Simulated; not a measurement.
# SiH₄O (singlet): correlated methods under varied settings at distance O1–H3 along a hydrogen transfer = 1.619 Å

What do other methods, bases and active spaces give for SiH₄O (singlet) at this geometry, and how long do they take?

Computed with an electronic-structure code, Gaussian basis. Level: the settings change from run to run.

**1. The system**

The geometry derives from fragments relaxed apart (PBE0/def2-TZVP) and kept rigid, so it is no stationary point. A hydrogen atom is moved between rigid fragments.

6 atoms, charge 0, spin multiplicity 1.

Atoms are counted from 1 here; the program's logs count them from 0.

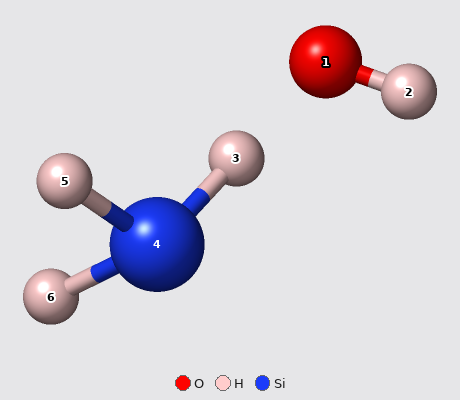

The structure; oxygen red, hydrogen pink, silicon blue; atoms are numbered from 1 in the order of the file.

**2. HF/cc-pVDZ**

in.yaml reads:

```yaml
crystal:
  periodic: [false, false, false]
  atoms:
    - {symbol: O, position_ang: [-1.968025, 0.017219, 0.000000]}
    - {symbol: H, position_ang: [-2.217334, 0.943795, 0.000000]}
    - {symbol: H, position_ang: [-0.349025, 0.017219, 0.000000]}
    - {symbol: Si, position_ang: [1.090975, 0.017219, 0.000000]}
    - {symbol: H, position_ang: [1.703156, -0.857065, 1.090012]}
    - {symbol: H, position_ang: [1.703156, -0.857065, -1.090012]}
basis:
  gaussian: {orbitals: cc-pVDZ}
magnetization: {spin_polarized: false}
hamiltonian: {xc: hf}
output: {forces: true, orbitals: {seedname: orbitals}}
```

On the command line:

```bash
$ dft run in.yaml --threads 1 --pin off --events-out ev --progress --plain --max-ram 2393MiB
```

Output:

```text
Functional definition: HF
  name "HF"
  cite "Fock, Z. Phys. 61, 126 (1930) doi:10.1007/BF01340294"
  parent pbe
  exchange = exact_x
  correlation = 0
483 factors; integrals over basis functions are off by at most 1.5e-3 eV
mean field evaluation 1: about -9950.7191 eV, gradient 4.6e1 eV
mean field evaluation 2: about -9950.7203 eV, gradient 4.6e1 eV
mean field evaluation 4: about -9955.8096 eV, gradient 9.8e0 eV
mean field evaluation 8: about -9956.2922 eV, gradient 1.9e-1 eV
mean field evaluation 16: about -9953.5568 eV, gradient 6.2e0 eV
mean field -9956.29212077 eV, -365.8869868211 hartree, gradient 1.2e-5 eV, S^2 0.000000; 0 other end points of the search recorded, 0 dependent functions left out
the calculation of the forces begins
reference -9956.29212077 eV, -365.8869868211 hartree; 13, 13 occupied and 39, 39 virtual orbitals, 483 factors
Total energy: -9956.29212077 eV, -365.8869868211 hartree
Atom 0 at    -1.968025     0.017219     0.000000 Å, force     2.166356    -0.549236     0.000000 eV/Å
Atom 1 at    -2.217334     0.943795     0.000000 Å, force     0.683940    -0.255573    -0.000000 eV/Å
Atom 2 at    -0.349025     0.017219     0.000000 Å, force    -6.247720     1.909983    -0.000000 eV/Å
Atom 3 at     1.090975     0.017219     0.000000 Å, force     3.526768    -2.692205     0.000000 eV/Å
Atom 4 at     1.703156    -0.857065     1.090012 Å, force    -0.064672     0.793516     0.132225 eV/Å
Atom 5 at     1.703156    -0.857065    -1.090012 Å, force    -0.064672     0.793516    -0.132225 eV/Å
Dipole moment:     0.923647     0.439719     0.000000 e Å
```

It took 0.36 s on 1 thread of Arm Neoverse V2, shared host.

**3. HF/def2-SVP**

in.yaml, as its differences from that of step 2:

```diff
@@ -10,5 +10,6 @@
 basis:
-  gaussian: {orbitals: cc-pVDZ}
+  gaussian: {orbitals: def2-SVP}
 magnetization: {spin_polarized: false}
 hamiltonian: {xc: hf}
+scf: {lower_state_search: off}
 output: {forces: true, orbitals: {seedname: orbitals}}
```

The command is unchanged.

Output (excerpt; [...] marks lines left out):

```text
Functional definition: HF
  name "HF"
  cite "Fock, Z. Phys. 61, 126 (1930) doi:10.1007/BF01340294"
  parent pbe
[...]
505 factors; integrals over basis functions are off by at most 1.2e-3 eV
[...]
mean field -9951.93805157 eV, -365.7269777294 hartree, gradient 3.0e-6 eV, S^2 0.000000; 0 other end points of the search recorded, 0 dependent functions left out
[...]
reference -9951.93805157 eV, -365.7269777294 hartree; 13, 13 occupied and 39, 39 virtual orbitals, 505 factors
Total energy: -9951.93805157 eV, -365.7269777294 hartree
Atom 0 at    -1.968025     0.017219     0.000000 Å, force     2.146704    -0.416963    -0.000000 eV/Å
Atom 1 at    -2.217334     0.943795     0.000000 Å, force     0.694638    -0.394248     0.000000 eV/Å
Atom 2 at    -0.349025     0.017219     0.000000 Å, force    -6.153855     1.958382     0.000000 eV/Å
Atom 3 at     1.090975     0.017219     0.000000 Å, force     3.519676    -2.886919    -0.000000 eV/Å
Atom 4 at     1.703156    -0.857065     1.090012 Å, force    -0.103581     0.869874     0.051489 eV/Å
Atom 5 at     1.703156    -0.857065    -1.090012 Å, force    -0.103581     0.869874    -0.051489 eV/Å
Dipole moment:     0.963369     0.450322    -0.000000 e Å
Checks for a lower state left out: stability, starts, cluster_reference, orbital_swaps, neighbouring_geometries, increment
```

Wall time 0.24 s (1 thread of Arm Neoverse V2, shared host).

**4. CCSD(T) on RHF/cc-pVDZ**

in.yaml, as its differences from that of step 3:

```diff
@@ -10,6 +10,5 @@
 basis:
-  gaussian: {orbitals: def2-SVP}
+  gaussian: {orbitals: cc-pVDZ}
 magnetization: {spin_polarized: false}
-hamiltonian: {xc: hf}
-scf: {lower_state_search: off}
-output: {forces: true, orbitals: {seedname: orbitals}}
+correlation: {method: ccsd_t, electrons: outside_noble_gas}
+scf: {lower_state_search: full}
```

The command is unchanged.

Output (excerpt; [...] marks lines left out):

```text
Functional definition: HF
  name "HF"
  cite "Fock, Z. Phys. 61, 126 (1930) doi:10.1007/BF01340294"
  parent pbe
[...]
483 factors; integrals over basis functions are off by at most 1.5e-3 eV
[...]
mean field -9956.29212077 eV, -365.8869868211 hartree, gradient 3.1e-6 eV, S^2 0.000000; 1 other end points of the search recorded, 0 dependent functions left out; unrestricted orbitals would lower it
unrestricted determinant -9959.13705324 eV, -365.9915361609 hartree, S^2 0.9893
6 core orbitals not correlated: weight in the atoms' cores, before any rotation towards them, 1.000 or more for the frozen orbitals, at most 0.000 for the correlated occupied ones
reference -9956.29212077 eV, -365.8869868211 hartree; 7, 7 occupied and 39, 39 virtual orbitals, 483 factors
second order -9.36383053 eV of doubles, -0.00000000 eV of singles
cycle   1  -9.41855049 eV  change   -3.0e-1 eV  update   1.8e-1
[...]
cycle  14  -10.40555574 eV  change   -2.5e-6 eV  update   1.0e-5
perturbative correction -0.79786501 eV, -0.0293209982 hartree
WARN: these amplitudes may be one of several solutions (largest doubles amplitude 0.41, level shift 0.78 eV)
Total energy: -9967.49554151 eV, -366.2987049394 hartree
```

It took 0.9 s on 1 thread of Arm Neoverse V2, shared host.

From the report: correlation -11.2034 eV; T1 0.066; largest double amplitude 0.41. The report flags that the cluster equations may have other roots.

**5. CCSD/def2-SVP**

in.yaml, as its differences from that of step 4:

```diff
@@ -10,5 +10,6 @@
 basis:
-  gaussian: {orbitals: cc-pVDZ}
+  gaussian: {orbitals: def2-SVP}
 magnetization: {spin_polarized: false}
-correlation: {method: ccsd_t, electrons: outside_noble_gas}
-scf: {lower_state_search: full}
+hamiltonian: {xc: {name: B3LYP}}
+correlation: {method: ccsd, electrons: valence}
+output: {forces: true}
```

Same command.

Output (excerpt; [...] marks lines left out):

```text
Functional definition: B3LYP
  name "B3LYP"
  cite "Stephens, Devlin, Chabalowski & Frisch, J. Phys. Chem. 98, 11623 (1994) doi:10.1021/j100096a001"
  cite "Becke, Phys. Rev. A 38, 3098 (1988) doi:10.1103/PhysRevA.38.3098"
  cite "Lee, Yang & Parr, Phys. Rev. B 37, 785 (1988) doi:10.1103/PhysRevB.37.785"
  cite "Vosko, Wilk & Nusair, Can. J. Phys. 58, 1200 (1980) doi:10.1139/p80-159"
[...]
505 factors; integrals over basis functions are off by at most 1.2e-3 eV
[...]
mean field -9981.24183354 eV, -366.8038718540 hartree, gradient 1.5e-6 eV, S^2 0.000000; 2 other end points of the search recorded, 0 dependent functions left out; unrestricted orbitals would lower it
unrestricted determinant -9954.77769740 eV, -365.8313327888 hartree, S^2 0.9895
6 core orbitals not correlated: weight in the atoms' cores, before any rotation towards them, 1.000 or more for the frozen orbitals, at most 0.000 for the correlated occupied ones
reference -9951.42185404 eV, -365.7080078198 hartree; 7, 7 occupied and 39, 39 virtual orbitals, 505 factors
second order -10.25141420 eV of doubles, -0.36503332 eV of singles
cycle   1  -9.84965781 eV  change   -5.0e-1 eV  update   1.2e-1
[...]
cycle  18  -10.76886040 eV  change   -2.2e-6 eV  update   5.6e-7
WARN: these amplitudes may be one of several solutions (largest doubles amplitude 0.40, level shift 3.58 eV)
[...]
Total energy: -9962.19071444 eV, -366.1037561401 hartree
Atom 0 at    -1.968025     0.017219     0.000000 Å, force     0.463903    -1.532857     0.000000 eV/Å
Atom 1 at    -2.217334     0.943795     0.000000 Å, force     0.399017     0.881738    -0.000000 eV/Å
Atom 2 at    -0.349025     0.017219     0.000000 Å, force    -3.051925     1.024324     0.000000 eV/Å
Atom 3 at     1.090975     0.017219     0.000000 Å, force     2.933679    -1.555630     0.000000 eV/Å
Atom 4 at     1.703156    -0.857065     1.090012 Å, force    -0.372337     0.591212     0.084968 eV/Å
Atom 5 at     1.703156    -0.857065    -1.090012 Å, force    -0.372337     0.591212    -0.084968 eV/Å
Dipole moment:     0.162901     0.410328    -0.000000 e Å
```

It took 4.8 s on 1 thread of Arm Neoverse V2, shared host.

From the report: correlation -10.7689 eV; T1 0.025; largest double amplitude 0.40. The orbitals are Kohn-Sham ones, so correlation energy and T1 don't compare with those on Hartree-Fock orbitals. The report flags that the cluster equations may have other roots.

**6. NEVPT4(SD)(4,2)/6-31G**

in.yaml, as its differences from that of step 5:

```diff
@@ -10,6 +10,3 @@
 basis:
-  gaussian: {orbitals: def2-SVP}
-magnetization: {spin_polarized: false}
-hamiltonian: {xc: {name: B3LYP}}
-correlation: {method: ccsd, electrons: valence}
-output: {forces: true}
+  gaussian: {orbitals: 6-31G}
+correlation: {method: fic_nevpt4_sd, electrons: outside_noble_gas, active_space: {window: {electrons: 4, orbitals: 2}}}
```

Same command.

Output (excerpt; [...] marks lines left out):

```text
Functional definition: HF
  name "HF"
  cite "Fock, Z. Phys. 61, 126 (1930) doi:10.1007/BF01340294"
  parent pbe
[...]
343 factors; integrals over basis functions are off by at most 3.5e-4 eV
[...]
mean field -9954.05276569 eV, -365.8046920398 hartree, gradient 9.2e-6 eV, S^2 0.000000; 1 other end points of the search recorded, 0 dependent functions left out; unrestricted orbitals would lower it
reference -9954.05276569 eV, -365.8046920398 hartree; 13, 13 occupied and 17, 17 virtual orbitals, 343 factors
state -9954.05276569 eV, -365.8046920398 hartree
state -9954.05276569 eV, -365.8046920398 hartree; corrected -9960.67834885 eV, -366.0481777300 hartree
WARN: 2 active orbitals are nearly empty or full. The corrections depend on them more than the energy does, and are more stable in an active space without them
Total energy: -9960.67834885 eV, -366.0481777300 hartree
```

It took 0.54 s on 1 thread of Arm Neoverse V2, shared host.

From the report: 1 determinant; active occupations 2.00, 2.00. The report marks this result as in doubt.

**7. MP2 on RHF/6-31G***

in.yaml, as its differences from that of step 6:

```diff
@@ -10,3 +10,6 @@
 basis:
-  gaussian: {orbitals: 6-31G}
-correlation: {method: fic_nevpt4_sd, electrons: outside_noble_gas, active_space: {window: {electrons: 4, orbitals: 2}}}
+  gaussian: {orbitals: "6-31G*"}
+magnetization: {spin_polarized: false}
+hamiltonian: {pseudopotentials: {relativity: scalar}}
+correlation: {method: mp2, electrons: all}
+output: {forces: true}
```

The command is unchanged.

Output (excerpt; [...] marks lines left out):

```text
Functional definition: HF
  name "HF"
  cite "Fock, Z. Phys. 61, 126 (1930) doi:10.1007/BF01340294"
  parent pbe
[...]
418 factors; integrals over basis functions are off by at most 7.3e-4 eV
[...]
mean field -9971.59441110 eV, -366.4493356185 hartree, gradient 2.4e-6 eV, S^2 0.000000; 1 other end points of the search recorded, 0 dependent functions left out; unrestricted orbitals would lower it
unrestricted determinant -9974.43561099 eV, -366.5537477887 hartree, S^2 0.9889
reference -9971.59441110 eV, -366.4493356185 hartree; 13, 13 occupied and 29, 29 virtual orbitals, 418 factors
second order -8.77199387 eV of doubles, -0.00000000 eV of singles
[...]
Total energy: -9980.36640497 eV, -366.7717004473 hartree
Relativity: scalar
Atom 0 at    -1.968025     0.017219     0.000000 Å, force     0.837472    -2.386339     0.000000 eV/Å
Atom 1 at    -2.217334     0.943795     0.000000 Å, force     0.504100     1.486679    -0.000000 eV/Å
Atom 2 at    -0.349025     0.017219     0.000000 Å, force    -3.589678     1.245652    -0.000000 eV/Å
Atom 3 at     1.090975     0.017219     0.000000 Å, force     3.063949    -1.314148     0.000000 eV/Å
Atom 4 at     1.703156    -0.857065     1.090012 Å, force    -0.407921     0.484078     0.064501 eV/Å
Atom 5 at     1.703156    -0.857065    -1.090012 Å, force    -0.407921     0.484078    -0.064501 eV/Å
Dipole moment:     0.182855     0.382955     0.000000 e Å
```

Wall time 0.51 s (1 thread of Arm Neoverse V2, shared host).

**8. CCSD(T) on RHF/def2-mTZVP**

in.yaml, as its differences from that of step 7:

```diff
@@ -10,6 +10,4 @@
 basis:
-  gaussian: {orbitals: "6-31G*"}
+  gaussian: {orbitals: def2-mTZVP}
 magnetization: {spin_polarized: false}
-hamiltonian: {pseudopotentials: {relativity: scalar}}
-correlation: {method: mp2, electrons: all}
-output: {forces: true}
+correlation: {method: ccsd_t, electrons: valence}
```

The command is unchanged.

Output (excerpt; [...] marks lines left out):

```text
Functional definition: HF
  name "HF"
  cite "Fock, Z. Phys. 61, 126 (1930) doi:10.1007/BF01340294"
  parent pbe
[...]
539 factors; integrals over basis functions are off by at most 1.2e-3 eV
[...]
mean field -9957.00556029 eV, -365.9132052398 hartree, gradient 1.7e-6 eV, S^2 0.000000; 2 other end points of the search recorded, 0 dependent functions left out; unrestricted orbitals would lower it
[...]
unrestricted determinant -9959.69603646 eV, -366.0120784154 hartree, S^2 0.9898
6 core orbitals not correlated: weight in the atoms' cores, before any rotation towards them, 1.000 or more for the frozen orbitals, at most 0.000 for the correlated occupied ones
reference -9957.00556029 eV, -365.9132052398 hartree; 7, 7 occupied and 45, 45 virtual orbitals, 539 factors
second order -9.16894143 eV of doubles, -0.00000000 eV of singles
cycle   1  -8.85889386 eV  change    3.1e-1 eV  update   2.2e-1
[...]
cycle  15  -9.82885739 eV  change    2.2e-6 eV  update   6.8e-6
perturbative correction -0.79300489 eV, -0.0291423921 hartree
WARN: the results are in doubt because among natural orbitals full CI differs from the method by +0.083 eV
Total energy: -9967.62742256 eV, -366.3035514787 hartree
In doubt: among natural orbitals full CI differs from the method by +0.083 eV
```

Run time: 1.2 s. Hardware: 1 thread of Arm Neoverse V2, shared host.

From the report: correlation -10.6219 eV; T1 0.066; largest double amplitude 0.36. The program marks this result as in doubt; its last lines say why.

**9. CCSD(T)/cc-pVDZ**

in.yaml, as its differences from that of step 8:

```diff
@@ -10,4 +10,5 @@
 basis:
-  gaussian: {orbitals: def2-mTZVP}
+  gaussian: {orbitals: cc-pVDZ}
 magnetization: {spin_polarized: false}
-correlation: {method: ccsd_t, electrons: valence}
+hamiltonian: {xc: {name: r2SCAN}}
+correlation: {method: ccsd_t, electrons: outside_noble_gas, diis_vectors: 2}
```

Same command.

Output (excerpt; [...] marks lines left out):

```text
Functional definition: r2SCAN
  name "r2SCAN"
  cite "Furness, Kaplan, Ning, Perdew & Sun, J. Phys. Chem. Lett. 11, 8208 (2020) doi:10.1021/acs.jpclett.0c02405"
  cite "Furness, Kaplan, Ning, Perdew & Sun, J. Phys. Chem. Lett. 11, 9248 (2020) doi:10.1021/acs.jpclett.0c03077"
  parent r2scan
[...]
483 factors; integrals over basis functions are off by at most 1.5e-3 eV
[...]
mean field -9983.02117787 eV, -366.8692615519 hartree, gradient 1.7e-6 eV, S^2 0.000000; 6 other end points of the search recorded, 0 dependent functions left out; unrestricted orbitals would lower it
[...]
unrestricted determinant -9959.13705324 eV, -365.9915361609 hartree, S^2 0.9893
6 core orbitals not correlated: weight in the atoms' cores, before any rotation towards them, 1.000 or more for the frozen orbitals, at most 0.000 for the correlated occupied ones
reference -9955.69950501 eV, -365.8652085937 hartree; 7, 7 occupied and 39, 39 virtual orbitals, 483 factors
second order -10.41754479 eV of doubles, -0.42698882 eV of singles
cycle   1  -9.97177567 eV  change   -5.4e-1 eV  update   1.2e-1
[...]
cycle  18  -10.91032816 eV  change   -1.4e-5 eV  update   8.3e-6
perturbative correction -0.73556106 eV, -0.0270313705 hartree
WARN: these amplitudes may be one of several solutions (largest doubles amplitude 0.39, level shift 3.87 eV)
Total energy: -9967.34539424 eV, -366.2931871288 hartree
```

Run time: 9 s. Hardware: 1 thread of Arm Neoverse V2, shared host.

From the report: correlation -11.6459 eV; T1 0.023; largest double amplitude 0.39. The orbitals are Kohn-Sham ones, so correlation energy and T1 don't compare with those on Hartree-Fock orbitals. The report flags that the cluster equations may have other roots.

**10. All runs side by side**

 † marks a result that the program doubts.

| level | correlated | functions | energy (eV) | time |
| --- | --- | --- | --- | --- |
| HF/cc-pVDZ |  | 52 | -9956.2921 | 0.36 s |
| HF/def2-SVP |  | 52 | -9951.9381 | 0.24 s |
| CCSD(T) on RHF/cc-pVDZ † | outside noble gas | 52 | -9967.4955 | 0.9 s |
| CCSD/def2-SVP (on B3LYP orbitals) † | valence | 52 | -9962.1907 | 4.8 s |
| NEVPT4(SD)(4,2)/6-31G † | outside noble gas | 30 | -9960.6783 | 0.54 s |
| MP2 on RHF/6-31G* (relativity set) | all | 42 | -9980.3664 | 0.51 s |
| CCSD(T) on RHF/def2-mTZVP † | valence | 58 | -9967.6274 | 1.2 s |
| CCSD(T)/cc-pVDZ (on r2SCAN orbitals) † | outside noble gas | 52 | -9967.3454 | 9 s |

**11. Results**

| quantity | value |
| --- | --- |
| runs | 8 |
| quickest | HF/def2-SVP, 0.24 s |
| slowest | CCSD(T)/cc-pVDZ (on r2SCAN orbitals) †, 9 s |

In words: Total energies in different bases, with other cores or another treatment of relativity can't be set against each other. CCSD(T)/cc-pVDZ (on r2SCAN orbitals) † took 38 times as long as HF/def2-SVP; the jobs differ in more than the method.
